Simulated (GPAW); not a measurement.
# The Sc K absorption edge of Sc₂C, by direction of the field

Sc₂C, trigonal, space group P3̄m1 (No. 164), a = 3.333 Å and c = 5.650 Å. The absorbing Sc atom has three C at 2.28 Å as nearest neighbours. The Sc K edge was computed with LDA in GPAW, from dipole transitions into the empty bands. One of the 12 atoms of the repeated cell carries a core hole, and the excited electron sits in the lowest empty state. The lines are broadened by a Gaussian of 0.9 eV full width that widens to 3.5 eV at 25 eV.

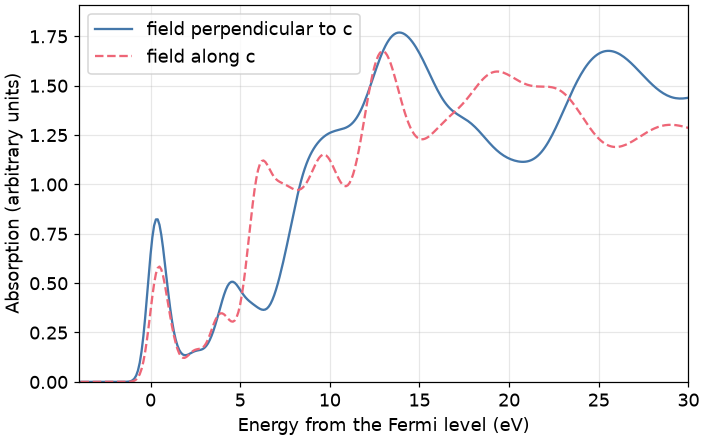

The highest maximum belongs to the field perpendicular to c, at 13.9 eV; the curve for the field along c peaks at 13.0 eV with 95 % of that height. The 1s level is round, so the dependence on direction comes from the empty p states alone. The curves are means over the equivalent atoms of the cell. Quadrupole transitions into the 3d states, which add to the pre-edge, are left out. The holes repeat every 6.6 Å, close enough that they may still act on each other. The structure is taken as given: this run doesn't tell whether it is the form that the compound takes at room conditions.

Run times and hardware (GPAW, LDA, Sc2C, cutoff 430 eV), all on 4 MPI ranks of Arm Neoverse V1, shared host:

| run | atoms | k-mesh | spectrum's k-mesh | empty bands | core hole | wall time |
| --- | --- | --- | --- | --- | --- | --- |
| SCF | 3 | 9×9×5 | – | – | – | 27 s |
| core-level spectrum | 12 | 5×5×5 | 5×5×5 | 172 | XCH | 19 min |
